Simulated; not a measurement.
# Run report: Mo$_{14}$S$_{27}$ (charge −1), single-point calculation (part 1 of 3)

- system: Mo$_{14}$S$_{27}$ (defect cell, 41 atoms in the cell, total charge −1)
- method: DFT, LDA, plane waves, PAW, Ueff = 5 eV on Mo d, spin-polarised

The structure derives from a Materials Project entry. Figures and captions count atoms from 1; the log counts them from 0 in places.

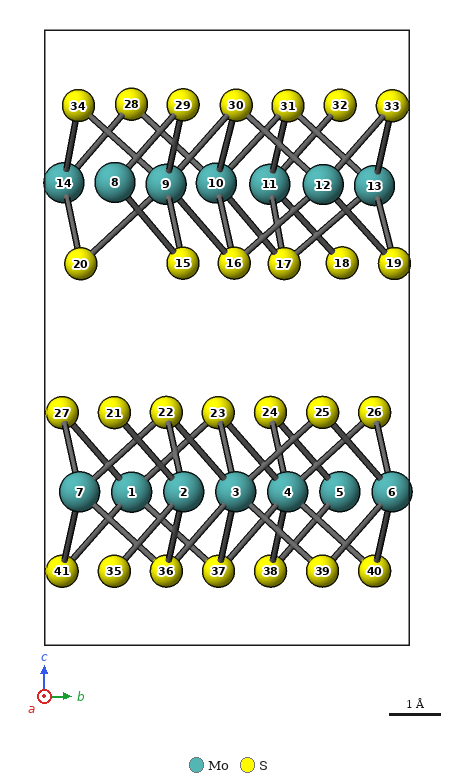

**Figure 1.** The structure (ball-and-stick view of the cell of the calculation, along the a axis; atoms are numbered from 1 in the order of the input). Near neighbours in the crystal (not all of them lie inside the picture): Mo has 6 S at 2.37 to 2.41 Å; Mo has 5 S at 2.35 to 2.38 Å; S has 3 Mo at 2.35 to 2.41 Å.

The input:
```yaml
crystal:
  lattice:
    - [6.2443904615, -5.407800761, 0.0]
    - [1.5610976068, 8.1117011513, 0.0]
    - [0.0, 0.0, 12.0794414733]
  atoms:
    - { symbol: Mo, position: [0.1907528992, 0.2386639778, 0.2490803074] }
    - { symbol: Mo, position: [0.9051438917, 0.3816433973, 0.2497492792] }
    - { symbol: Mo, position: [0.6194298316, 0.5243296652, 0.2497538449] }
    - { symbol: Mo, position: [0.3335755584, 0.6669351083, 0.2496583229] }
    - { symbol: Mo, position: [0.0479031, 0.81006727, 0.2497733752] }
    - { symbol: Mo, position: [0.7625510109, 0.9532819418, 0.2496631393] }
    - { symbol: Mo, position: [0.4763350863, 0.0959520038, 0.2496632508] }
    - { symbol: Mo, position: [0.9563557885, 0.1929441738, 0.7523495818], spin: 1.0 }
    - { symbol: Mo, position: [0.665074574, 0.3332743635, 0.7493512872] }
    - { symbol: Mo, position: [0.3774234654, 0.4711347726, 0.7514709038], spin: 1.0 }
    - { symbol: Mo, position: [0.0958380905, 0.6177673587, 0.7493388771] }
    - { symbol: Mo, position: [0.8112784135, 0.7643899379, 0.7490188053] }
    - { symbol: Mo, position: [0.5240398818, 0.9050478515, 0.7473262665] }
    - { symbol: Mo, position: [0.239475023, 0.0528292162, 0.7518644629], spin: 1.0 }
    - { symbol: S, position: [0.9087423427, 0.3794764996, 0.6211996936] }
    - { symbol: S, position: [0.6134278638, 0.5201652708, 0.6213413296] }
    - { symbol: S, position: [0.3302392688, 0.6574138401, 0.6205318197] }
    - { symbol: S, position: [0.0509468737, 0.8165835877, 0.6217202532] }
    - { symbol: S, position: [0.7717111567, 0.9597851874, 0.6206803084] }
    - { symbol: S, position: [0.4708418318, 0.0992207453, 0.6203148476] }
    - { symbol: S, position: [0.9531663616, 0.1913248319, 0.3783526611] }
    - { symbol: S, position: [0.6667856799, 0.3337859764, 0.3786785667] }
    - { symbol: S, position: [0.3809993745, 0.4762467158, 0.3783199484] }
    - { symbol: S, position: [0.0957428057, 0.6195563477, 0.378660205] }
    - { symbol: S, position: [0.8099266937, 0.7627598385, 0.3786677484] }
    - { symbol: S, position: [0.5241183801, 0.9053606362, 0.3785356921] }
    - { symbol: S, position: [0.2381907969, 0.0484692635, 0.3783318411] }
    - { symbol: S, position: [0.1903108601, 0.2382779301, 0.8795111198] }
    - { symbol: S, position: [0.9035184717, 0.3799400567, 0.8785730216] }
    - { symbol: S, position: [0.6184590431, 0.5257492832, 0.8779879655] }
    - { symbol: S, position: [0.3360924236, 0.6676174454, 0.8769934977] }
    - { symbol: S, position: [0.049966437, 0.8108398657, 0.8779645497] }
    - { symbol: S, position: [0.7612064259, 0.9540711806, 0.8770622789] }
    - { symbol: S, position: [0.4750233192, 0.0927447411, 0.8773772623] }
    - { symbol: S, position: [0.9524393341, 0.191142981, 0.1205670367] }
    - { symbol: S, position: [0.6671175012, 0.33393416, 0.1208193868] }
    - { symbol: S, position: [0.3815855367, 0.4770017854, 0.1205839736] }
    - { symbol: S, position: [0.0956159695, 0.619804363, 0.1208315163] }
    - { symbol: S, position: [0.8097705245, 0.7624077631, 0.1208777771] }
    - { symbol: S, position: [0.5240912478, 0.9053171775, 0.1209212953] }
    - { symbol: S, position: [0.2383428589, 0.0478973571, 0.1205945236] }
  host:
    lattice:
      - [3.1221952283, 2.8e-09, 0.0]
      - [-1.5610976166, 2.7039003819, 0.0]
      - [0.0, 0.0, 12.0794414733]
    atoms:
      - { symbol: Mo, position: [0.6666666667, 0.3333333333, 0.25] }
      - { symbol: Mo, position: [0.3333333333, 0.6666666667, 0.75] }
      - { symbol: S, position: [0.6666666667, 0.3333333333, 0.6213370735] }
      - { symbol: S, position: [0.3333333333, 0.6666666667, 0.3786629265] }
      - { symbol: S, position: [0.6666666667, 0.3333333333, 0.8786629265] }
      - { symbol: S, position: [0.3333333333, 0.6666666667, 0.1213370735] }
total_charge: -1
basis:
  ecutwfc: 420
  xc_grid: 2
kpoints:
  mp_grid: { grid: [2, 2, 2], shift: [0.0, 0.0, 0.0] }
hamiltonian:
  xc: lda
  pseudopotentials: { kind: paw, source: dft }
  hubbard: { sites: [{ species: Mo, l: d, u_eff: 5.0 }], double_counting: amf }
scf:
  occupations: { method: gaussian, width: 0.01 }
output:
  forces: true
  eigenvalues: true
magnetization:
  spin_polarized: true
```

Launched with:
```bash
dft run input.yaml --threads 4 --pin off --max-ram 8192MiB --backend cpu --events-out ev --progress --plain --runs-dir out
```

Output:
```
Warning: basis.ecutwfc = 420 eV is below the records' recommended 510 eV, and the density's cutoff is lower with it unless basis.ecutrho_ratio is high enough to keep the records' density cutoff: compare with a run at a higher cutoff
Mo: projections on atomic orbitals take those of the free atom [Ar 3d10] 4s2 4p6 4d5 5s1, of charge +0.00 (hamiltonian.pseudopotentials.projection_atoms); the dataset's partial waves leave at most 4.5e-5 of an orbital's norm unspanned inside its sphere
S: projections on atomic orbitals take those of the free atom [Ne] 3s2 3p4, of charge +0.00 (hamiltonian.pseudopotentials.projection_atoms); the dataset's partial waves leave at most 2.6e-8 of an orbital's norm unspanned inside its sphere
Engine: dft, x86_64-unknown-linux-gnu
Pseudopotentials: kind: paw
Pseudopotential: Mo, paw, valence charge 14, recommended cutoff 500 eV (normal), Mo.paw
Pseudopotential: S, paw, valence charge 6, recommended cutoff 510 eV (normal), S.paw
Functional definition: SPW92
  exchange = slater_x
  correlation = pw_c
Crystal: 41 atoms, lattice volume = 713.831 Å³
Basis set: ecut = 420 eV, 13955 PW (Γ), exchange–correlation on 128×128×192 points (8 copies of the dense FFT grid, shifted against one another)
Bands: 222, of which v1, the nominal top of the filled ones, is band 180 counted from 1 (179 counted from 0)
Symmetry: 1 space group operations
Space group: P1 (ITA 1), of the structure as read, at distance tolerance 8.9e-5 Å
Magnetic group: BNS 1.1 (UNI 1), of the structure as read, at distance tolerance 8.9e-5 Å
k-points: 8
Non-local potential: Mo, projectors of the file, l = 0: 3, l = 1: 3, l = 2: 2, l = 3: 2
Non-local potential: S, projectors of the file, l = 0: 2, l = 1: 2, l = 2: 2
PAW form: soft (Blöchl's): semilocal exchange-correlation on the pseudo side does not see the compensation charge
PAW frozen core: Mo, regenerated for the run's functional, and the local potential with it (the file was generated under x = pbe(κ = 0.804, μ = 0.2195149727645171), c = pbe(β = 0.06672455060314922))
PAW frozen core: S, regenerated for the run's functional, and the local potential with it (the file was generated under x = pbe(κ = 0.804, μ = 0.2195149727645171), c = pbe(β = 0.06672455060314922))
PAW one-centre angular grid: Mo, 590 points (default); XC on 64 Gauss nodes
PAW one-centre angular grid: S, 110 points (default); XC on 64 Gauss nodes
Starting moments: Σ|m| = 3 μB on 3 of 41 sites
Initial wavefunctions: pseudopotential atomic-orbital guess
Functional: x = slater, c = lda
SCF iter   1: F=—  HF=-91334.671662 eV  |F-HF|=—  |Δ(HF+E_count)|=         —  Δρ=4.98e-2 (↑4.98e-2 ↓4.40e-2)  dr2=8.58e1  dr2_m=7.88e-1  M=1.000 μB ∫|m|=1.364 μB  β_m=0.30  ethr=3.10e-3  ⟨swp⟩=6.2  Hψ=14173  notcnv=0  defer=9
preconditioner: auto → Kerker (q_TF=auto, 2.433 Å⁻¹)  [metal: Δε(μ)=0.002 eV  Ē_g=8.715 eV  σ=0.010 eV  W_gap=0.10  n_scr=182 (ndim 8)  ℏωp=21.8 eV  f_vac=0.009  D(μ)=15.84/eV (n_scr^D=96)]
spin=Collinear: Kerker preconditioning applied to the charge; magnetization (m = ρ↑ − ρ↓) channel mixes plain (no charge-response kernel on spin).
SCF iter   2: F=—  HF=-91319.765201 eV  |F-HF|=—  |Δ(HF+E_count)|=    1.49e1  Δρ=2.78e-2 (↑2.78e-2 ↓2.44e-2)  dr2=2.02e1  dr2_m=3.95e-1  M=1.000 μB ∫|m|=1.336 μB  β_m=0.30  ethr=3.10e-3  ⟨swp⟩=4.0  Hψ=7551  notcnv=0  defer=562
preconditioner: auto → Resta (q_TF=auto, 2.433 Å⁻¹)  ε∞=8.0  [insulator: Δε(μ)=0.015 eV  Ē_g=8.237 eV  σ=0.010 eV  W_gap=0.70  n_scr=182 (ndim 8)  ℏωp=21.8 eV  f_vac=0.009  D(μ)=8.46/eV (n_scr^D=34)  ε∞_Penn≈8.0]
spin=Collinear: Resta preconditioning applied to the charge; magnetization (m = ρ↑ − ρ↓) channel mixes plain (no charge-response kernel on spin).
SCF iter   3: F=—  HF=-91315.347952 eV  |F-HF|=—  |Δ(HF+E_count)|=    4.42e0  Δρ=1.12e-2 (↑1.06e-2 ↓1.12e-2)  dr2=3.33e0  dr2_m=2.03e-1  M=1.000 μB ∫|m|=1.305 μB  β_m=0.30  ethr=3.10e-3  ⟨swp⟩=4.2  Hψ=7408  notcnv=0  defer=563
SCF iter   4: F=—  HF=-91314.977086 eV  |F-HF|=—  |Δ(HF+E_count)|=   3.71e-1  Δρ=7.86e-3 (↑7.86e-3 ↓6.09e-3)  dr2=1.48e0  dr2_m=1.22e-1  M=1.000 μB ∫|m|=1.266 μB  β_m=0.30  ethr=9.27e-4  ⟨swp⟩=3.4  Hψ=5620  notcnv=0  defer=575
SCF iter   5: F=—  HF=-91314.853150 eV  |F-HF|=—  |Δ(HF+E_count)|=   1.24e-1  Δρ=3.97e-3 (↑3.97e-3 ↓3.60e-3)  dr2=8.08e-2  dr2_m=7.61e-2  M=1.000 μB ∫|m|=1.239 μB  β_m=0.30  ethr=4.14e-4  ⟨swp⟩=3.8  Hψ=5551  notcnv=0  defer=572
SCF iter   6: F=—  HF=-91314.934303 eV  |F-HF|=—  |Δ(HF+E_count)|=   8.12e-2  Δρ=3.16e-3 (↑3.16e-3 ↓2.71e-3)  dr2=3.02e-2  dr2_m=5.05e-2  M=1.000 μB ∫|m|=1.232 μB  β_m=0.30  ethr=2.25e-5  ⟨swp⟩=4.0  Hψ=4909  notcnv=0  defer=575
SCF iter   7: F=—  HF=-91315.003718 eV  |F-HF|=—  |Δ(HF+E_count)|=   6.94e-2  Δρ=2.35e-3 (↑2.35e-3 ↓2.33e-3)  dr2=8.19e-3  dr2_m=3.44e-2  M=1.000 μB ∫|m|=1.257 μB  β_m=0.30  ethr=8.42e-6  ⟨swp⟩=3.9  Hψ=5885  notcnv=0  defer=579
Mixer restart at iter 7: flushing history
spin-set hold released at iteration 7 (site moments contracting): the magnetisation degrees of freedom join the quasi-Newton model from the next iteration; the mixer history was flushed
SCF iter   8: F=—  HF=-91315.059137 eV  |F-HF|=—  |Δ(HF+E_count)|=   5.54e-2  Δρ=2.12e-3 (↑2.12e-3 ↓1.83e-3)  dr2=4.17e-3  dr2_m=2.44e-2  M=1.000 μB ∫|m|=1.302 μB  β_m=0.58  ethr=2.28e-6  ⟨swp⟩=3.7  Hψ=5072  notcnv=0  defer=583
SCF iter   9: F=—  HF=-91315.205860 eV  |F-HF|=—  |Δ(HF+E_count)|=   1.47e-1  Δρ=1.25e-3 (↑1.14e-3 ↓1.25e-3)  dr2=2.81e-2  dr2_m=6.18e-3  M=1.000 μB ∫|m|=1.595 μB  β_m=0.73  ethr=1.16e-6  ⟨swp⟩=5.8  Hψ=7983  notcnv=0  defer=584
SCF iter  10: F=—  HF=-91315.247967 eV  |F-HF|=—  |Δ(HF+E_count)|=   4.21e-2  Δρ=8.21e-4 (↑8.21e-4 ↓8.03e-4)  dr2=1.54e-2  dr2_m=2.78e-3  M=1.000 μB ∫|m|=1.809 μB  β_m=0.87  ethr=1.16e-6  ⟨swp⟩=4.4  Hψ=7526  notcnv=0  defer=580
SCF iter  11: F=—  HF=-91315.275173 eV  |F-HF|=—  |Δ(HF+E_count)|=   2.72e-2  Δρ=1.04e-3 (↑6.68e-4 ↓1.04e-3)  dr2=2.78e-2  dr2_m=2.40e-3  M=1.000 μB ∫|m|=1.964 μB  β_m=0.93  ethr=1.16e-6  ⟨swp⟩=4.4  Hψ=6785  notcnv=0  defer=580
SCF iter  12: F=—  HF=-91315.298483 eV  |F-HF|=—  |Δ(HF+E_count)|=   2.33e-2  Δρ=6.89e-4 (↑5.12e-4 ↓6.89e-4)  dr2=8.57e-3  dr2_m=1.38e-3  M=1.000 μB ∫|m|=2.122 μB  β_m=0.75  ethr=1.16e-6  ⟨swp⟩=5.2  Hψ=7120  notcnv=0  defer=580
SCF iter  13: F=—  HF=-91315.318610 eV  |F-HF|=—  |Δ(HF+E_count)|=   2.01e-2  Δρ=5.28e-4 (↑3.83e-4 ↓5.28e-4)  dr2=9.00e-3  dr2_m=4.45e-4  M=1.000 μB ∫|m|=2.309 μB  β_m=0.90  ethr=1.16e-6  ⟨swp⟩=5.6  Hψ=7135  notcnv=0  defer=580
SCF iter  14: F=—  HF=-91315.322140 eV  |F-HF|=—  |Δ(HF+E_count)|=   3.53e-3  Δρ=4.93e-4 (↑3.45e-4 ↓4.93e-4)  dr2=6.81e-3  dr2_m=5.74e-4  M=1.000 μB ∫|m|=2.489 μB  β_m=0.88  ethr=1.16e-6  ⟨swp⟩=4.9  Hψ=7336  notcnv=0  defer=582
SCF iter  15: F=—  HF=-91315.323980 eV  |F-HF|=—  |Δ(HF+E_count)|=   1.84e-3  Δρ=2.10e-4 (↑1.75e-4 ↓2.10e-4)  dr2=1.54e-3  dr2_m=1.01e-4  M=1.000 μB ∫|m|=2.434 μB  β_m=0.94  ethr=1.16e-6  ⟨swp⟩=2.9  Hψ=5555  notcnv=0  defer=584
SCF iter  16: F=—  HF=-91315.324349 eV  |F-HF|=—  |Δ(HF+E_count)|=   3.69e-4  Δρ=1.27e-4 (↑1.23e-4 ↓1.27e-4)  dr2=7.21e-4  dr2_m=3.61e-5  M=1.000 μB ∫|m|=2.415 μB  β_m=0.90  ethr=4.28e-7  ⟨swp⟩=2.4  Hψ=5450  notcnv=0  defer=585
SCF iter  17: F=—  HF=-91315.324698 eV  |F-HF|=—  |Δ(HF+E_count)|=   3.49e-4  Δρ=6.45e-5 (↑6.45e-5 ↓6.30e-5)  dr2=1.16e-4  dr2_m=1.45e-5  M=1.000 μB ∫|m|=2.443 μB  β_m=0.95  ethr=2.01e-7  ⟨swp⟩=2.9  Hψ=5646  notcnv=0  defer=585
SCF iter  18: F=—  HF=-91315.324819 eV  |F-HF|=—  |Δ(HF+E_count)|=   1.22e-4  Δρ=4.84e-5 (↑4.84e-5 ↓4.55e-5)  dr2=1.07e-4  dr2_m=5.39e-6  M=1.000 μB ∫|m|=2.442 μB  β_m=0.98  ethr=3.22e-8  ⟨swp⟩=2.9  Hψ=5904  notcnv=0  defer=585
SCF iter  19: F=—  HF=-91315.324851 eV  |F-HF|=—  |Δ(HF+E_count)|=   3.14e-5  Δρ=4.22e-5 (↑4.22e-5 ↓3.64e-5)  dr2=8.70e-5  dr2_m=2.71e-6  M=1.000 μB ∫|m|=2.442 μB  β_m=0.90  ethr=2.99e-8  ⟨swp⟩=2.7  Hψ=5426  notcnv=0  defer=585
SCF iter  20: F=—  HF=-91315.326975 eV  |F-HF|=—  |Δ(HF+E_count)|=   2.12e-3  Δρ=4.32e-5 (↑3.80e-5 ↓4.32e-5)  dr2=1.08e-4  dr2_m=1.63e-6  M=1.000 μB ∫|m|=2.444 μB  β_m=0.69  ethr=2.42e-8  ⟨swp⟩=2.1  Hψ=5362  notcnv=0  defer=585
SCF iter  21: F=—  HF=-91315.326977 eV  |F-HF|=—  |Δ(HF+E_count)|=   1.34e-6  Δρ=1.90e-5 (↑1.90e-5 ↓1.82e-5)  dr2=1.67e-5  dr2_m=6.96e-7  M=1.000 μB ∫|m|=2.448 μB  β_m=0.63  ethr=2.42e-8  ⟨swp⟩=2.2  Hψ=4784  notcnv=0  defer=585
SCF iter  22: F=—  HF=-91315.326980 eV  |F-HF|=—  |Δ(HF+E_count)|=   3.49e-6  Δρ=1.04e-5 (↑9.14e-6 ↓1.04e-5)  dr2=1.49e-6  dr2_m=4.27e-7  M=1.000 μB ∫|m|=2.449 μB  β_m=0.81  ethr=4.65e-9  ⟨swp⟩=2.5  Hψ=5136  notcnv=0  defer=585
SCF iter  23: F=—  HF=-91315.326985 eV  |F-HF|=—  |Δ(HF+E_count)|=   4.43e-6  Δρ=6.40e-6 (↑5.02e-6 ↓6.40e-6)  dr2=6.15e-7  dr2_m=1.42e-7  M=1.000 μB ∫|m|=2.450 μB  β_m=0.91  ethr=4.14e-10  ⟨swp⟩=3.0  Hψ=6756  notcnv=0  defer=585
SCF iter  24: F=—  HF=-91315.326986 eV  |F-HF|=—  |Δ(HF+E_count)|=   1.34e-6  Δρ=6.26e-6 (↑6.26e-6 ↓5.77e-6)  dr2=1.81e-6  dr2_m=6.38e-8  M=1.000 μB ∫|m|=2.450 μB  β_m=0.81  ethr=1.71e-10  ⟨swp⟩=3.0  Hψ=6284  notcnv=0  defer=585
iter 25 did not close the SCF: its close was put off for a magnetic moment that had not settled (scf_convergence_deferred on its scf_iter line)
SCF iter  25: F=-91315.326986 eV  HF=-91315.326986 eV  |F-HF|=4.35e-8  |Δ(HF+E_count)|=   4.58e-7  Δρ=2.41e-6 (↑2.41e-6 ↓2.38e-6)  dr2=7.16e-8  dr2_m=2.53e-8  M=1.000 μB ∫|m|=2.451 μB  β_m=0.91  ethr=2.79e-11  ⟨swp⟩=11.9  Hψ=20040  notcnv=0
SCF iter  26: F=—  HF=-91315.326987 eV  |F-HF|=—  |Δ(HF+E_count)|=   2.06e-7  Δρ=2.14e-6 (↑2.14e-6 ↓1.73e-6)  dr2=1.33e-7  dr2_m=1.23e-8  M=1.000 μB ∫|m|=2.451 μB  β_m=0.95  ethr=2.00e-11  ⟨swp⟩=2.3  Hψ=5720  notcnv=0
SCF iter  27: F=—  HF=-91315.326987 eV  |F-HF|=—  |Δ(HF+E_count)|=   1.43e-7  Δρ=1.81e-6 (↑1.63e-6 ↓1.81e-6)  dr2=1.67e-7  dr2_m=4.13e-9  M=1.000 μB ∫|m|=2.452 μB  β_m=0.90  ethr=2.00e-11  ⟨swp⟩=2.8  Hψ=6023  notcnv=0
iter 28 did not close the SCF: its close was put off for a magnetic moment that had not settled (scf_convergence_deferred on its scf_iter line)
SCF iter  28: F=-91315.326987 eV  HF=-91315.326987 eV  |F-HF|=2.79e-8  |Δ(HF+E_count)|=   2.40e-8  Δρ=8.97e-7 (↑7.92e-7 ↓8.97e-7)  dr2=3.65e-8  dr2_m=1.63e-9  M=1.000 μB ∫|m|=2.452 μB  β_m=0.95  ethr=2.00e-11  ⟨swp⟩=2.0  Hψ=11851  notcnv=0
SCF iter  29: F=-91315.326987 eV  HF=-91315.326987 eV  |F-HF|=1.52e-8  |Δ(HF+E_count)|=   1.18e-8  Δρ=6.40e-7 (↑6.40e-7 ↓5.90e-7)  dr2=1.90e-8  dr2_m=7.36e-10  M=1.000 μB ∫|m|=2.452 μB  ethr=1.02e-11  ⟨swp⟩=1.0  Hψ=8738  notcnv=0
SCF 1 converged in 29 iterations: F = -91315.326987 eV  dr2 = 1.90e-8
  greatest PAW one-centre occupation: 0.988 electrons in one spin orbital (limit 2), on the Mo atom at site 0 (counted from 0), in its partial waves of l = 0
Initial density: read from a saved state, or passed on in memory by an earlier SCF of this step, an earlier step, the calling program or the single point that the run made first
Starting moments: Σ|m| = 3 μB on 3 of 41 sites; this step starts from the density that it was given
Initial wavefunctions: those read from a saved state, or passed on in memory by an earlier step or the calling program
iter 1 solved again at ethr=5.38e-12 eV; its pass at ethr=2.79e-7 eV (dr2=1.93e-8 eV) is discarded
```

Timing: the run behind this (41 atoms in its input) took 1.9 min on 4 threads of Intel Xeon 6975P-C (Granite Rapids), with a peak memory of 5 GiB. The machine was shared, so the time is rough. The program was a development build.
